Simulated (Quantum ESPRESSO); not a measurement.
# ZrS2 (P-3m1): modes at Γ and the response to a field

Which modes does ZrS2 (P-3m1) have at the zone centre?

Main program and level: Quantum ESPRESSO 7.5; DFT LDA, scalar-relativistic, plane waves, PseudoDojo norm-conserving pseudopotentials.

**What experiment says.**

For ZrS2, trigonal layered 1T (bulk crystal), “High temperature equilibrium of 3D and 2D chalcogenide perovskites” (2022, arxiv:2212.01429) quotes earlier work: lattice constant a 3.663 Å [Literature value quoted for comparison; measurement temperature not given]; lattice constant c 5.821 Å [Literature value quoted for comparison; measurement temperature not given].

“Stress-Tuned Optical Transitions in Layered 1T-MX2 (M= Hf, Zr, Sn; X= S, Se) Crystals” (2022, arxiv:2210.12074) quotes from earlier work for ZrS2, 1T octahedral layered (bulk crystal): band gap (fundamental indirect gap, quoted from earlier experiment) 1.68 eV [Literature value; other experiments cited in the same table give 1.70 and 1.78 eV.].

“Deviatoric stress-induced metallization, layer reconstruction and collapse of van der Waals bonded zirconium disulfide” (2024, pmc:11193816) reports for ZrS2, 1T trigonal (phase I), by Raman scattering, 532 nm (commercial powder at ambient conditions): Raman mode (Eg in-plane) 248.8 cm⁻¹; Raman mode (A1g out-of-plane) 332.7 cm⁻¹ [Overlaps with a broad neighbouring peak at 312.7 cm-1].

This is a report of a sequence of runs, with most program output left out.

## (1) The structure

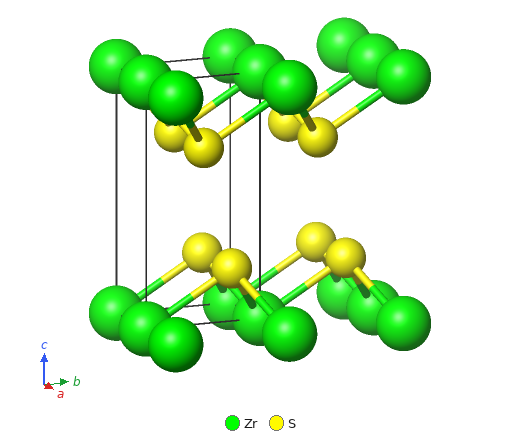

The cell as given, slightly off an axis (zirconium green, sulfur yellow). 2×2×1 cells are drawn. Bonds to atoms that aren't drawn are left out. Some periodic images of atoms are drawn too.

Structure file:

```cif
data_structure
_symmetry_space_group_name_H-M 'P-3m1'
_symmetry_Int_Tables_number 164
_cell_length_a 3.6914
_cell_length_b 3.6914
_cell_length_c 6.0411
_cell_angle_alpha 90.000
_cell_angle_beta 90.000
_cell_angle_gamma 120.000
_cell_volume 71.29
loop_
_atom_site_label
_atom_site_type_symbol
_atom_site_symmetry_multiplicity
_atom_site_Wyckoff_symbol
_atom_site_fract_x
_atom_site_fract_y
_atom_site_fract_z
_atom_site_occupancy
Zr1 Zr 1 a 0.00000 0.00000 0.00000 1
S1 S 2 d 0.66667 0.33333 0.76209 1
```

## (2) A probe with smearing

A cheap run with smearing and empty bands tells whether the crystal has a gap, which decides between fixed occupations and smearing later on.

probe.in reads:

```
&CONTROL
  calculation = 'scf'
  prefix      = 'x'
  outdir      = './tmp'
  pseudo_dir  = './pseudo'
  tprnfor     = .true.
  tstress     = .true.
  verbosity   = 'high'
/
&SYSTEM
  ibrav       = 4
  celldm(1)   = 6.97570204
  celldm(3)   = 1.63653507
  nat         = 3
  ntyp        = 2
  ecutwfc     = 58.0
  occupations = 'smearing'
  smearing    = 'gaussian'
  degauss     = 0.01
/
&ELECTRONS
  conv_thr         = 1.0d-07
  mixing_beta      = 0.7
  electron_maxstep = 100
/
ATOMIC_SPECIES
 Zr     91.2240  Zr.upf
 S      32.0600  S.upf
ATOMIC_POSITIONS crystal
 Zr     0.000000000   0.000000000   0.000000000
 S      0.666666670   0.333333330   0.762090030
 S      0.333333330   0.666666670   0.237909970
K_POINTS automatic
 6 6 4 0 0 0
```

Launch:

```
OMP_NUM_THREADS=1 mpirun -n 4 pw.x -nk 4 -in probe.in > probe.out
```

The job ended after 6.8 s (4 MPI ranks of Arm Neoverse V2, shared host; 27 s of CPU time).

Numbers from this step:

```yaml
volume_per_atom: 23.76 Å³
pressure: -4.608 GPa
gap_on_the_k_mesh: 0.9483 eV
```

A gap of 0.95 eV opens on this mesh, so the crystal is taken as an insulator; the start stands at -4.6 GPa.

## (3) Relaxation

Frequencies change by per cents with a per cent of volume, so the structure is first brought to rest at this level of theory.

relax.in reads:

```
&CONTROL
  calculation   = 'vc-relax'
  prefix        = 'x'
  outdir        = './tmp'
  pseudo_dir    = './pseudo'
  tprnfor       = .true.
  tstress       = .true.
  forc_conv_thr = 2.0d-05
  etot_conv_thr = 1.0d-07
  nstep         = 40
/
&SYSTEM
  ibrav       = 4
  celldm(1)   = 6.97570204
  celldm(3)   = 1.63653507
  nat         = 3
  ntyp        = 2
  ecutwfc     = 58.0
  occupations = 'fixed'
  nbnd        = 14
/
&ELECTRONS
  conv_thr         = 1.0d-11
  mixing_beta      = 0.7
  electron_maxstep = 100
/
&IONS
/
&CELL
  press_conv_thr = 0.2
/
ATOMIC_SPECIES
 Zr     91.2240  Zr.upf
 S      32.0600  S.upf
ATOMIC_POSITIONS crystal
 Zr     0.000000000   0.000000000   0.000000000
 S      0.666666670   0.333333330   0.762090030
 S      0.333333330   0.666666670   0.237909970
K_POINTS automatic
 9 9 4 0 0 0
```

Launch:

```
OMP_NUM_THREADS=1 mpirun -n 4 pw.x -nk 4 -in relax.in > relax.out
```

The job ended after 2.6 min (4 MPI ranks).

Step by step:

```csv
step,energy less that of the first step (eV),largest force (eV/Å),pressure (GPa),volume (Å³)
1,0.0000,0.2904,-4.67,71.29
2,-0.0395,0.0367,-2.25,69.61
3,-0.0526,0.2869,-0.09,68.06
4,-0.0562,0.2751,0.10,67.71
5,-0.0605,0.2272,0.10,67.36
6,-0.0652,0.1506,0.03,66.88
7,-0.0693,0.0447,-0.10,66.17
8,-0.0717,0.0178,-0.18,65.60
9,-0.0759,0.0810,-0.23,64.72
10,-0.0813,0.1226,-0.19,63.65
11,-0.0858,0.1169,-0.05,62.67
12,-0.0877,0.0596,-0.11,63.04
13,-0.0881,0.0044,-0.03,63.25
14,-0.0881,0.0004,0.00,63.25
15,-0.0881,0.0001,0.00,63.25
16,-0.0839,0.0000,-0.13,63.25
```

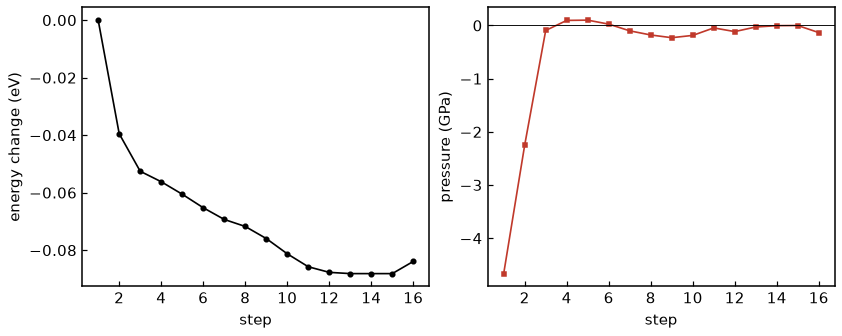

Energy and pressure along the relaxation.

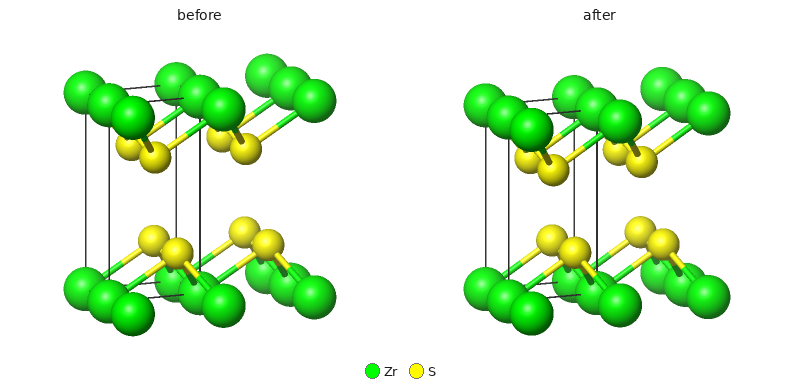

Before and after, at one scale. Bonds to atoms that aren't drawn are left out.

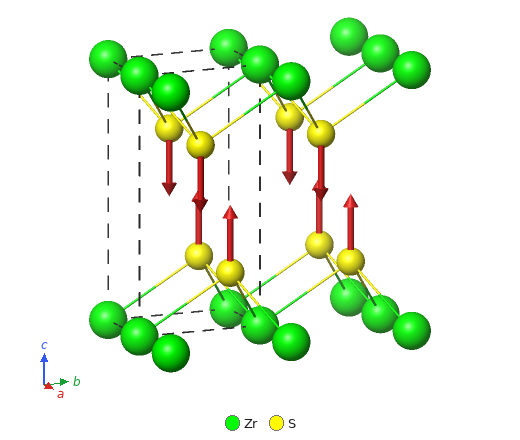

Displacements in the relaxation, exaggerated, measured against the changing cell; the longest in the cell stands for 0.11 Å. Bonds to atoms that aren't drawn are left out. 2×2×1 cells are drawn. Some periodic images of atoms are drawn too.

| conventional cell, symmetrised | before | after | change |
| --- | --- | --- | --- |
| a (Å) | 3.691 | 3.595 | -2.6 % |
| b (Å) | 3.691 | 3.595 | -2.6 % |
| c (Å) | 6.041 | 5.650 | -6.5 % |
| volume (Å³/atom) | 23.76 | 21.08 | -11.3 % |

The atoms that moved most (Å, as changes of fractional coordinates times the final cell):

| atom | dx | dy | dz | length |
| --- | --- | --- | --- | --- |
| S3 | 0.000 | 0.000 | 0.108 | 0.108 |
| S2 | 0.000 | 0.000 | -0.108 | 0.108 |

Final coordinates:

```
Zr S
1.0
     3.59513    0.00000    0.00000
    -1.79757    3.11348    0.00000
     0.00000    0.00000    5.65041
Zr S
1 2
Direct
  0.00000 0.00000 0.00000
  0.66667 0.33333 0.74297
  0.33333 0.66667 0.25703
```

The last row of the table of steps is pw.x's closing run on a basis chosen anew for the final cell, so its energy can jump.

Numbers from this step:

- volume per atom: 21.08 Å³
- pressure: -0.134 GPa
- gap on the k-mesh: 0.5018 eV

The volume changes by -11.3 % from the cell with which this run began.

## (4) Relaxing the cell and atoms

A variable-cell run keeps the plane waves of its start, so its end shows a stress on a fresh basis; a second run from that cell removes it.

Changes to relax.in since step 3:

```diff
@@ -13,4 +13,4 @@
   ibrav       = 4
-  celldm(1)   = 6.97570204
-  celldm(3)   = 1.63653507
+  celldm(1)   = 6.79381722
+  celldm(3)   = 1.57168382
   nat         = 3
@@ -36,4 +36,4 @@
  Zr     0.000000000   0.000000000   0.000000000
- S      0.666666670   0.333333330   0.762090030
- S      0.333333330   0.666666670   0.237909970
+ S      0.666666667   0.333333333   0.742974812
+ S      0.333333333   0.666666667   0.257025188
 K_POINTS automatic
```

Run time: 1.7 min. Hardware: 4 MPI ranks.

Step by step:

| step | energy less that of the first step (eV) | largest force (eV/Å) | pressure (GPa) | volume (Å³) |
| --- | --- | --- | --- | --- |
| 1 | 0.0000 | 0.0000 | -0.13 | 63.25 |
| 2 | 0.0000 | 0.0084 | -0.06 | 63.20 |
| 3 | 0.0000 | 0.0140 | 0.00 | 63.16 |
| 4 | -0.0001 | 0.0151 | 0.04 | 63.11 |
| 5 | -0.0001 | 0.0131 | 0.05 | 63.07 |
| 6 | -0.0001 | 0.0074 | 0.05 | 63.03 |
| 7 | -0.0001 | 0.0002 | 0.02 | 63.00 |
| 8 | -0.0001 | 0.0019 | 0.01 | 63.00 |
| 9 | -0.0001 | 0.0023 | -0.01 | 63.01 |
| 10 | -0.0001 | 0.0014 | -0.01 | 63.01 |
| 11 | -0.0001 | 0.0004 | 0.00 | 63.01 |
| 12 | 0.0001 | 0.0004 | -0.01 | 63.01 |

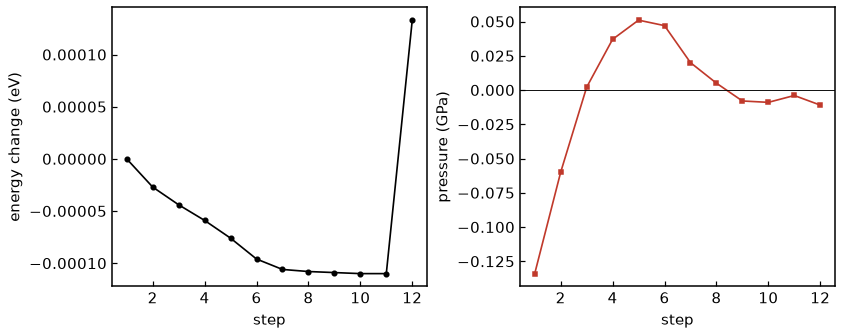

Energy and pressure along the relaxation.

```csv
"conventional cell, symmetrised",before,after,change
a (Å),3.595,3.593,-0.1 %
b (Å),3.595,3.593,-0.1 %
c (Å),5.650,5.635,-0.3 %
volume (Å³/atom),21.08,21.00,-0.4 %
```

Final coordinates:

```
CELL_PARAMETERS angstrom
3.59314 0.00000 0.00000
-1.79657 3.11175 0.00000
0.00000 0.00000 5.63528
ATOMIC_POSITIONS crystal
Zr 0.00000 0.00000 0.00000
S 0.66667 0.33333 0.74220
S 0.33333 0.66667 0.25780
```

The last row of the table of steps is pw.x's closing run on a basis chosen anew for the final cell, so its energy can jump.

Numbers from this step:

| Quantity | Value |
| --- | --- |
| volume per atom | 21.00 Å³ |
| pressure | -0.01067 GPa |
| gap on the k-mesh | 0.4806 eV |

The volume changes by -0.4 % from the cell with which this run began.

## (5) Self-consistent run for the response

Perturbation theory inherits every error of the wavefunctions, so the threshold is set near the limit of the arithmetic. With a gap, occupations are fixed, which also allows the response to an electric field.

scf.in reads:

```
&CONTROL
  calculation = 'scf'
  prefix      = 'x'
  outdir      = './tmp'
  pseudo_dir  = './pseudo'
  tprnfor     = .true.
  tstress     = .true.
/
&SYSTEM
  ibrav       = 4
  celldm(1)   = 6.79004334
  celldm(3)   = 1.56834518
  nat         = 3
  ntyp        = 2
  ecutwfc     = 58.0
  occupations = 'fixed'
  nbnd        = 14
/
&ELECTRONS
  conv_thr         = 1.0d-12
  mixing_beta      = 0.7
  electron_maxstep = 100
/
ATOMIC_SPECIES
 Zr     91.2240  Zr.upf
 S      32.0600  S.upf
ATOMIC_POSITIONS crystal
 Zr     0.000000000   0.000000000   0.000000000
 S      0.666666667   0.333333333   0.742196939
 S      0.333333333   0.666666667   0.257803061
K_POINTS automatic
 9 9 4 0 0 0
```

Launch:

```
OMP_NUM_THREADS=1 mpirun -n 4 pw.x -nk 4 -in scf.in > scf.out
```

Run time: 14 s. Hardware: 4 MPI ranks.

The cell stands at -0.011 GPa, close enough for phonons.

## (6) Linear response at Γ

At q = 0 one unit cell holds all displacements; symmetry groups them into irreducible representations that are solved one by one. The response to a field gives ε∞ and the Born charges, which polar modes need.

ph.in reads:

```
phonons
&INPUTPH
  prefix = 'x'
  outdir = './tmp'
  fildyn = 'g.dyn'
  tr2_ph = 1.0d-18
  epsil  = .true.
/
0.000000000000 0.000000000000 0.000000000000
```

Launch:

```
OMP_NUM_THREADS=1 mpirun -n 4 ph.x -nk 4 -in ph.in > ph.out
```

It took 5.8 min on 4 MPI ranks; 23 min of CPU time.

This step gave:

* miss of the charge sum rule: 0.08595 e
* largest acoustic frequency at the zone centre before the sum rule: -0.73 cm⁻¹
* highest optical zone-centre mode (no LO-TO term): 326.7 cm⁻¹
* lowest optical zone-centre mode: 164.3 cm⁻¹
* mean high-frequency dielectric constant: 11.97
* largest Born charge in size (third of the trace): 5.581 e

Born charge (rows field, columns displacement), before the sum rule (e), principal values of the symmetric part by kind of site:

```csv
atom,atoms with these values,low,middle,high,mean
Zr1,1,2.27,7.24,7.24,5.58
S2,2,-3.66,-3.66,-1.14,-2.82
```

In full for S2:

```
-3.66  0.00  0.00
 0.00 -3.66  0.00
 0.00  0.00 -1.14
```

High-frequency dielectric tensor:

```
14.12  0.00  0.00
 0.00 14.12  0.00
 0.00  0.00  7.69
```

The acoustic modes at Γ come out as far as 0.7 cm⁻¹ from zero, where they should vanish, a small numerical error; the Born charges miss their sum rule by 0.086 e, too much: mesh or cutoff is short for the field response.

## (7) Zone-centre analysis

A rigid shift of the crystal must cost nothing, but grids and finite bases break this; the acoustic sum rule is imposed before the matrix is diagonalised again. With Born charges the intensities follow, and the static dielectric tensor.

dynmat.in reads:

```
&INPUT
  fildyn = 'g.dyn'
  asr    = 'crystal'
  fileig = 'dynmat.eig'
  lperm  = .true.
/
```

Launch:

```
dynmat.x -in dynmat.in > dynmat.out
```

It took 0.47 s on 1 thread.

This step gave:

| Quantity | Value |
| --- | --- |
| mean static dielectric constant | 39.34 |

Unit eigenvectors of the mass-weighted matrix after the sum rule; no LO-TO term. Modes at Γ, with each element's share of the kinetic energy:

```
mode  frequency (cm⁻¹)  symmetry  Zr %  S %
   1               0.0  acoustic    59   41
   2               0.0  acoustic    59   41
   3               0.0  acoustic    59   41
   4             164.3        Eu    41   59
   5             164.3        Eu    41   59
   6             255.7        Eg     0  100
   7             255.7        Eg     0  100
   8             322.1       A1g     0  100
   9             326.7       A2u    41   59
```

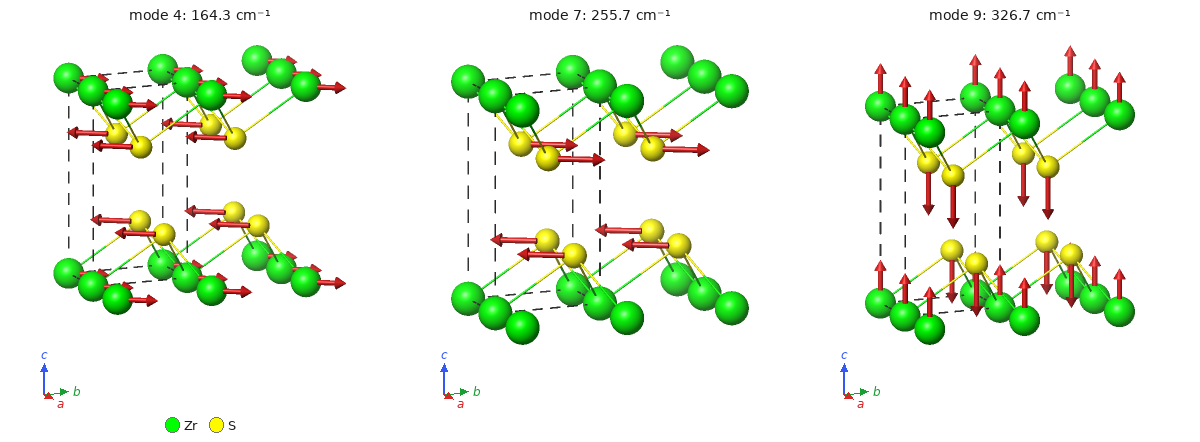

Displacement patterns of modes 4, 7 and 9 at Γ; arrows are exaggerated. Bonds to atoms that aren't drawn are left out. 2×2×1 cells are drawn. Some periodic images of atoms are drawn too.

Degenerate modes summed, no LO-TO term. Lines of the infrared spectrum (strongest = 100):

| position (cm⁻¹) | lines merged | label | IR intensity, relative |
| --- | --- | --- | --- |
| 164 | 2 | Eu | 100 |
| 256 | 2 | Eg | 0.0 |
| 322 | 1 | A1g | 0.0 |
| 327 | 1 | A2u | 4.9 |

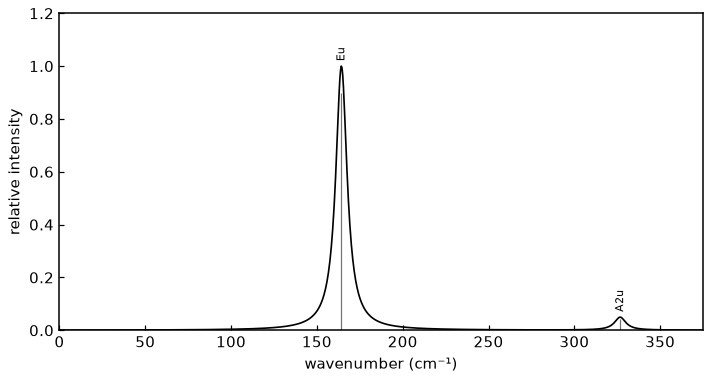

The infrared spectrum, broadened with Lorentzians of width 8 cm⁻¹; bars mark the lines.

Static dielectric tensor (ions relaxed, fixed cell):

```
54.66  0.00  0.00
 0.00 54.66  0.00
 0.00  0.00  8.70
```

The rule moves no optical mode by more than 0.1 cm⁻¹.

## (8) Modes along a direction of q (1 0 0)

A longitudinal polar mode sets up a macroscopic field that stiffens it; the term hangs on the direction from which q goes to zero.

dynmat.in reads:

```
&INPUT
  fildyn = 'g.dyn'
  asr    = 'crystal'
  fileig = 'dynmat.eig'
  q(1)   = 1.0
  q(2)   = 0.0
  q(3)   = 0.0
/
```

Launch:

```
dynmat.x -in dynmat.in > dynmat.out
```

It took 0.47 s on 1 thread.

This step gave:

| Quantity | Value |
| --- | --- |
| highest mode moved by the LO-TO term | 323.3 cm⁻¹ |

Zone-centre frequencies as printed; negative means imaginary. Modes:

```
mode  frequency (cm⁻¹)
   1                 0
   2                 0
   3                 0
   4             164.3
   5             255.7
   6             255.7
   7             322.1
   8             323.3
   9             326.7
```

The field moves one mode, from 164 to 323 cm⁻¹; the others stay.

## (9) Modes along a direction of q (0 0 1)

dynmat.in reads:

```
&INPUT
  fildyn = 'g.dyn'
  asr    = 'crystal'
  fileig = 'dynmat.eig'
  q(1)   = 0.0
  q(2)   = 0.0
  q(3)   = 1.0
/
```

Launch:

```
dynmat.x -in dynmat.in > dynmat.out
```

The job ended after 0.47 s (1 thread).

This step gave:

| Item | Value |
| --- | --- |
| highest mode moved by the LO-TO term | 347.4 cm⁻¹ |

Zone-centre frequencies as printed; negative means imaginary. Modes:

```
mode  frequency (cm⁻¹)
   1                 0
   2                 0
   3                 0
   4             164.3
   5             164.3
   6             255.7
   7             255.7
   8             322.1
   9             347.4
```

The field moves one mode, from 327 to 347 cm⁻¹; the others stay.

## (10) The LO-TO splitting (1 1 1)

dynmat.in reads:

```
&INPUT
  fildyn = 'g.dyn'
  asr    = 'crystal'
  fileig = 'dynmat.eig'
  q(1)   = 1.0
  q(2)   = 1.0
  q(3)   = 1.0
/
```

Launch:

```
dynmat.x -in dynmat.in > dynmat.out
```

Run time: 0.47 s. Hardware: 1 thread.

This step gave:

```yaml
highest_mode_moved_by_the_lo_to_term: 340.9 cm⁻¹
```

Zone-centre frequencies as printed; negative means imaginary. Modes:

```csv
mode,frequency (cm⁻¹)
1,0
2,0
3,0
4,164.3
5,255.7
6,255.7
7,285.4
8,322.1
9,340.9
```

The field moves 2 modes; the highest of them now lies at 341 cm⁻¹, where the highest that moved away lay at 327.

## (11) Summary of results

```yaml
space_group_after_relaxation: P-3m1
volume_per_atom: 21.0 Å³
gap_on_the_k_mesh: 0.481 eV
highest_optical_zone_centre_mode_no_lo_to_term: 326.7 cm⁻¹
lowest_optical_zone_centre_mode: 164.3 cm⁻¹
highest_mode_moved_by_the_lo_to_term_probably_not_converged_in_the_k_mesh: 347.4 cm⁻¹
mean_high_frequency_dielectric_constant_probably_not_converged_in_the_k_mesh: 12.0
largest_born_charge_in_size_third_of_the_trace_probably_not_converged_in_the_k_mesh: 5.58 e
mean_static_dielectric_constant_probably_not_converged_in_the_k_mesh: 39.3
imaginary_optical_modes_at_the_zone_centre_no_q_mesh_in_this_session: none
```

In words: At the LDA level the optical modes of ZrS2 (P-3m1) at the zone centre (no LO-TO term) run from 164 to 327 cm⁻¹. Along the directions run, the highest mode that the macroscopic field moves lies at 347 cm⁻¹. Lattice motion raises the mean dielectric constant from 11.97 to 39.34. The Born charges miss their sum rule by 0.086 e, a sign that the k mesh or the cutoff is short for the field response. ε∞, the Born charges and what follows from them are probably not converged in the k mesh. Of the 6 optical modes, 3 are infrared active alone and 3 are Raman active alone; inversion symmetry keeps the two sets apart. Left out of this account: PBE with PseudoDojo NC, since it is gradient-corrected and no frozen-mode check or second program bears its response out. What is said of the levels holds for those shown. These are harmonic frequencies at zero temperature: anharmonic shifts and linewidths and thermal expansion are left out. The relaxation ran at 58 Ry, under the 70 Ry recommended for these files; the stress of so short a basis can leave the cell about one per cent too small. The structure comes from a database and need not be the phase that is stable at ambient conditions.

Calculation against experiment:

| quantity | measured | LDA PseudoDojo norm-conserving, Quantum ESPRESSO |
| --- | --- | --- |
| lattice constant a (Å) | 3.663 | 3.593 (-1.9 %) |
| lattice constant c (Å) | 5.821 | 5.635 (-3.2 %) |
| band gap (gap on the k-mesh) (eV) | 1.68 | 0.48 (-1.20 eV) |
| Raman mode, Eg in-plane (cm⁻¹) | 248.8 | 256 (+2.8 %) |
| Raman mode, A1g out-of-plane (cm⁻¹) | 332.7 | 322 (-3.2 %) |

Measured values from arxiv:2212.01429 (2022), arxiv:2210.12074 (2022) and pmc:11193816 (2024).

**Verdict.** The lattice constant a is off by -1.9 %: a clear miss. The lattice constant c is off by -3.2 %: a clear miss. The band gap is off by -1.20 eV. Local and semilocal functionals usually give gaps below the measured ones. The computed gap is read on a k-mesh, which can miss the band edges. Zero-point and thermal motion shift the measured gap. The Raman mode is off by +2.8 %: good agreement. The Raman mode is off by -3.2 %: fair agreement. The grades are ours: good and fair within 0.7 and 1.5 % for the lattice constant a, 0.8 and 2 % for the lattice constant c and 3 and 7 % for the Raman mode. Zero-point motion and thermal expansion are not in the computed lattice constants and Raman mode. Limits of convergence are named above.

[Host names and launcher messages were left out of these logs when they were recorded.]

[Logs are printed without paths, hosts, clocks, repeated set-up lines and the standing remarks that a program may print on its own settings, such as how far it seeks lower states.]

[Hosts, paths, dates, database ids (printed as entryN), source tags and the programs' standing remarks are cut or masked in the printed files.]
